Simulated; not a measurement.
**The cluster MgBr₂−: charged states by level of theory**

Aim: the energy of removing an electron for the cluster MgBr₂−, by energy differences, and how well orbital energies stand in for it.

Program: an electronic-structure code, Gaussian basis. Level of theory: as each input shows. These are calculated values, not measurements.

Levels to be run: charge 0 singlet, at the geometry of the doublet (PBE0-D4/def2-TZVPD, PBE-D4/def2-TZVPD, r2SCAN-D4/def2-TZVPD, LC-ωPBE(0.10)/def2-TZVPD, LC-ωPBE(0.15)/def2-TZVPD, LC-ωPBE(0.20)/def2-TZVPD, LC-ωPBE(0.30)/def2-TZVPD); charge 0 triplet, at the geometry of the doublet (PBE0-D4/def2-TZVPD, PBE-D4/def2-TZVPD, r2SCAN-D4/def2-TZVPD); the starting doublet's energies come from earlier runs.

1 further run of the same task is left out (set aside as unsound or not needed). Runs told in other sessions of the task aren't counted.

## Step 1: The structure

The doublet was relaxed beforehand with r2SCAN-D4/def2-TZVPD. At that level it is the lowest of the isomers that a small search found.

3 atoms, charge -1, spin multiplicity 2.

Atoms are counted from 1 here; the program's logs count them from 0.

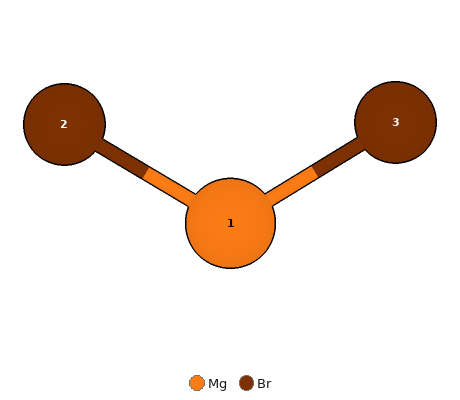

The geometry (magnesium orange, bromine brown); atoms are numbered from 1 in the order of the file.

The ion is computed in the gas phase, without counter-ions or solvent.

## Step 2: Charge 0 singlet at the fixed geometry, first pass, PBE0-D4/def2-SVP

Contents of in.yaml:

```yaml
crystal:
  periodic: [false, false, false]
  atoms:
    - {symbol: Mg, position_ang: [-0.262718, -0.813515, -0.027664]}
    - {symbol: Br, position_ang: [-1.889190, 1.062280, -0.075926]}
    - {symbol: Br, position_ang: [2.151907, -0.248775, 0.103590]}
basis:
  gaussian: {orbitals: def2-SVP}
hamiltonian: {xc: pbe0, dispersion: d4}
output: {orbitals: {seedname: orbitals}}
```

Run with:

```console
dft run in.yaml --threads 4 --pin off --events-out ev --progress --plain --max-ram 3916MiB
```

The log of the run:

```text
Functional definition: PBE0
  name "PBE0"
  cite "Adamo & Barone, J. Chem. Phys. 110, 6158 (1999) doi:10.1063/1.478522"
  cite "Perdew, Burke & Ernzerhof, Phys. Rev. Lett. 77, 3865 (1996) doi:10.1103/PhysRevLett.77.3865"
  parent pbe
  parameter a = 0.25
  parameter kappa = 0.804
  parameter beta = 0.06672455060314922
  exchange = (1 - a)*pbe_x(kappa = kappa, mu = beta*pi^2/3) + a*exact_x
  correlation = pbe_c(beta = beta)
756 factors; integrals over basis functions are off by at most 2.8e-4 eV
mean field evaluation 1: about -145501.0721 eV, gradient 1.8e1 eV
mean field evaluation 2: about -145500.2981 eV, gradient 2.6e1 eV
mean field evaluation 4: about -145502.4998 eV, gradient 1.6e-1 eV
mean field evaluation 8: about -145502.5516 eV, gradient 4.8e-2 eV
mean field evaluation 16: about -145502.5516 eV, gradient 3.7e-5 eV
mean field -145502.55160192 eV, -5347.1201461990 hartree, gradient 3.7e-5 eV, S^2 0.000000; 0 other end points of the search recorded, 0 dependent functions left out
reference -145502.55162953 eV, -5347.1201472133 hartree; 41, 41 occupied and 41, 41 virtual orbitals, 756 factors
Total energy: -145502.60787059 eV, -5347.1222140343 hartree
```

Run time: 0.75 s. Hardware: 4 threads of Arm Neoverse V1, shared host.

Report: HOMO -7.68 eV, LUMO -3.40 eV.

## Step 3: Charge 0 singlet at the fixed geometry, PBE0-D4/def2-TZVPD

start.molden holds the orbitals of an earlier run on this state, given as this run's starting guess.

in.yaml, as its differences from that of step 2:

```diff
@@ -7,4 +7,5 @@
 basis:
-  gaussian: {orbitals: def2-SVP}
+  gaussian: {orbitals: def2-TZVPD, initial_orbitals: start.molden}
 hamiltonian: {xc: pbe0, dispersion: d4}
+scf: {omitted_lower_state_checks: [starts]}
 output: {orbitals: {seedname: orbitals}}
```

The command is unchanged.

The log of the run:

```text
Functional definition: PBE0
  name "PBE0"
  cite "Adamo & Barone, J. Chem. Phys. 110, 6158 (1999) doi:10.1063/1.478522"
  cite "Perdew, Burke & Ernzerhof, Phys. Rev. Lett. 77, 3865 (1996) doi:10.1103/PhysRevLett.77.3865"
  parent pbe
  parameter a = 0.25
  parameter kappa = 0.804
  parameter beta = 0.06672455060314922
  exchange = (1 - a)*pbe_x(kappa = kappa, mu = beta*pi^2/3) + a*exact_x
  correlation = pbe_c(beta = beta)
these checks for a lower state are left out or cut short: starts
1252 factors; their error is unknown
mean field evaluation 1: about -145519.7766 eV, gradient 1.7e2 eV
mean field evaluation 2: about -145520.7825 eV, gradient 3.0e0 eV
mean field evaluation 4: about -145521.5172 eV, gradient 5.2e-1 eV
mean field evaluation 8: about -145521.5173 eV, gradient 1.0e-5 eV
mean field -145521.51733675 eV, -5347.8171240985 hartree, gradient 1.0e-5 eV, S^2 0.000000; 0 other end points of the search recorded, 0 dependent functions left out
reference -145521.51738199 eV, -5347.8171257609 hartree; 41, 41 occupied and 108, 108 virtual orbitals, 1252 factors
Total energy: -145521.57362305 eV, -5347.8191925819 hartree
Checks for a lower state left out: starts
```

Run time: 2.2 s. Hardware: 4 threads of Arm Neoverse V1, shared host.

Report: HOMO -7.81 eV, LUMO -3.44 eV.

## Step 4: Charge 0 singlet at the fixed geometry, PBE-D4/def2-TZVPD

in.yaml, as its differences from that of step 3:

```diff
@@ -8,3 +8,3 @@
   gaussian: {orbitals: def2-TZVPD, initial_orbitals: start.molden}
-hamiltonian: {xc: pbe0, dispersion: d4}
+hamiltonian: {xc: pbe, dispersion: d4}
 scf: {omitted_lower_state_checks: [starts]}
```

Launched as before.

The log of the run:

```text
Functional definition: PBE
  name "PBE"
  cite "Perdew, Burke & Ernzerhof, Phys. Rev. Lett. 77, 3865 (1996) doi:10.1103/PhysRevLett.77.3865"
  parent pbe
  parameter kappa = 0.804
  parameter beta = 0.06672455060314922
  exchange = pbe_x(kappa = kappa, mu = beta*pi^2/3)
  correlation = pbe_c(beta = beta)
these checks for a lower state are left out or cut short: starts
1148 factors; their error is unknown
mean field evaluation 1: about -145516.0514 eV, gradient 1.2e1 eV
mean field evaluation 2: about -145516.1364 eV, gradient 1.3e-1 eV
mean field evaluation 4: about -145516.1191 eV, gradient 4.2e-4 eV
mean field evaluation 8: about -145516.1191 eV, gradient 1.3e-5 eV
mean field -145516.11910676 eV, -5347.6187428055 hartree, gradient 1.3e-5 eV, S^2 0.000000; 0 other end points of the search recorded, 0 dependent functions left out
reference -145516.11916942 eV, -5347.6187451078 hartree; 41, 41 occupied and 108, 108 virtual orbitals, 1148 factors
Total energy: -145516.18306582 eV, -5347.6210932572 hartree
Checks for a lower state left out: starts
```

Run time: 1.3 s. Hardware: 4 threads of Arm Neoverse V1, shared host.

From the report: HOMO -6.61 eV, LUMO -4.09 eV.

## Step 5: Charge 0 singlet at the fixed geometry, r2SCAN-D4/def2-TZVPD

in.yaml, as its differences from that of step 4:

```diff
@@ -8,3 +8,3 @@
   gaussian: {orbitals: def2-TZVPD, initial_orbitals: start.molden}
-hamiltonian: {xc: pbe, dispersion: d4}
+hamiltonian: {xc: r2scan, dispersion: d4}
 scf: {omitted_lower_state_checks: [starts]}
```

Same command.

The log of the run:

```text
Functional definition: r2SCAN
  name "r2SCAN"
  cite "Furness, Kaplan, Ning, Perdew & Sun, J. Phys. Chem. Lett. 11, 8208 (2020) doi:10.1021/acs.jpclett.0c02405"
  cite "Furness, Kaplan, Ning, Perdew & Sun, J. Phys. Chem. Lett. 11, 9248 (2020) doi:10.1021/acs.jpclett.0c03077"
  parent r2scan
  parameter k0 = 0.174
  parameter k1 = 0.065
  parameter a1 = 4.9479
  exchange = r2scan_x(k0 = k0, k1 = k1, a1 = a1)
  correlation = r2scan_c
these checks for a lower state are left out or cut short: starts
1148 factors; their error is unknown
mean field evaluation 1: about -145539.1287 eV, gradient 9.2e0 eV
mean field evaluation 2: about -145539.1594 eV, gradient 5.5e-2 eV
mean field evaluation 4: about -145539.1400 eV, gradient 7.8e-5 eV
mean field -145539.14004548 eV, -5348.4647466992 hartree, gradient 8.9e-5 eV, S^2 0.000000; 0 other end points of the search recorded, 0 dependent functions left out
reference -145539.14006487 eV, -5348.4647474118 hartree; 41, 41 occupied and 108, 108 virtual orbitals, 1148 factors
Total energy: -145539.15403766 eV, -5348.4652609022 hartree
Checks for a lower state left out: starts
```

It took 2.5 s on 4 threads of Arm Neoverse V1, shared host.

Report: HOMO -6.87 eV, LUMO -3.67 eV.

## Step 6: Charge 0 singlet at the fixed geometry, LC-ωPBE(0.10)/def2-TZVPD

in.yaml, as its differences from that of step 5:

```diff
@@ -8,3 +8,3 @@
   gaussian: {orbitals: def2-TZVPD, initial_orbitals: start.molden}
-hamiltonian: {xc: r2scan, dispersion: d4}
+hamiltonian: {xc: {name: LC-wPBE, parameters: {omega: 0.1/bohr}}}
 scf: {omitted_lower_state_checks: [starts]}
```

Same command.

The log of the run:

```text
Functional definition: LC-wPBE
  name "LC-wPBE"
  cite "Vydrov & Scuseria, J. Chem. Phys. 125, 234109 (2006) doi:10.1063/1.2409292"
  cite "Heyd & Scuseria, J. Chem. Phys. 120, 7274 (2004) doi:10.1063/1.1668634"
  cite "Ernzerhof & Perdew, J. Chem. Phys. 109, 3313 (1998) doi:10.1063/1.476928"
  cite "Perdew, Burke & Ernzerhof, Phys. Rev. Lett. 77, 3865 (1996) doi:10.1103/PhysRevLett.77.3865"
  parent pbe
  parameter omega = 0.4/bohr
  exchange = pbe_x_sr(omega) + exact_x_lr(omega)
  correlation = pbe_c
  with omega = 0.1/bohr from the input
these checks for a lower state are left out or cut short: starts
1148 factors; their error is unknown
68 factors; integrals over basis functions are off by at most 3.2e-5 eV
mean field evaluation 1: about -145515.5941 eV, gradient 1.2e1 eV
mean field evaluation 2: about -145515.6821 eV, gradient 1.2e-1 eV
mean field evaluation 4: about -145515.6673 eV, gradient 3.3e-4 eV
mean field evaluation 8: about -145515.6673 eV, gradient 9.8e-6 eV
mean field -145515.66727035 eV, -5347.6021381235 hartree, gradient 9.8e-6 eV, S^2 0.000000; 0 other end points of the search recorded, 0 dependent functions left out
reference -145515.66727049 eV, -5347.6021381286 hartree; 41, 41 occupied and 108, 108 virtual orbitals, 1148 factors
Total energy: -145515.66727049 eV, -5347.6021381286 hartree
Checks for a lower state left out: starts
```

Run time: 2 s. Hardware: 4 threads of Arm Neoverse V1, shared host.

HOMO -8.06 eV, LUMO -2.75 eV.

## Step 7: Charge 0 singlet at the fixed geometry, LC-ωPBE(0.15)/def2-TZVPD

in.yaml, as its differences from that of step 6:

```diff
@@ -8,3 +8,3 @@
   gaussian: {orbitals: def2-TZVPD, initial_orbitals: start.molden}
-hamiltonian: {xc: {name: LC-wPBE, parameters: {omega: 0.1/bohr}}}
+hamiltonian: {xc: {name: LC-wPBE, parameters: {omega: 0.15/bohr}}}
 scf: {omitted_lower_state_checks: [starts]}
```

Same command.

The log of the run:

```text
Functional definition: LC-wPBE
  name "LC-wPBE"
  cite "Vydrov & Scuseria, J. Chem. Phys. 125, 234109 (2006) doi:10.1063/1.2409292"
  cite "Heyd & Scuseria, J. Chem. Phys. 120, 7274 (2004) doi:10.1063/1.1668634"
  cite "Ernzerhof & Perdew, J. Chem. Phys. 109, 3313 (1998) doi:10.1063/1.476928"
  cite "Perdew, Burke & Ernzerhof, Phys. Rev. Lett. 77, 3865 (1996) doi:10.1103/PhysRevLett.77.3865"
  parent pbe
  parameter omega = 0.4/bohr
  exchange = pbe_x_sr(omega) + exact_x_lr(omega)
  correlation = pbe_c
  with omega = 0.15/bohr from the input
these checks for a lower state are left out or cut short: starts
1148 factors; their error is unknown
155 factors; integrals over basis functions are off by at most 1.2e-5 eV
mean field evaluation 1: about -145515.9350 eV, gradient 1.2e1 eV
mean field evaluation 2: about -145516.0073 eV, gradient 8.6e-2 eV
mean field evaluation 4: about -145515.9896 eV, gradient 1.4e-4 eV
mean field evaluation 8: about -145515.9896 eV, gradient 5.8e-6 eV
mean field -145515.98964116 eV, -5347.6139850324 hartree, gradient 5.8e-6 eV, S^2 0.000000; 0 other end points of the search recorded, 0 dependent functions left out
reference -145515.98964122 eV, -5347.6139850345 hartree; 41, 41 occupied and 108, 108 virtual orbitals, 1148 factors
Total energy: -145515.98964122 eV, -5347.6139850345 hartree
Checks for a lower state left out: starts
```

Wall time 1.6 s (4 threads of Arm Neoverse V1, shared host).

From the report: HOMO -8.66 eV, LUMO -2.33 eV.

(Part 1 of 2 ends here.)
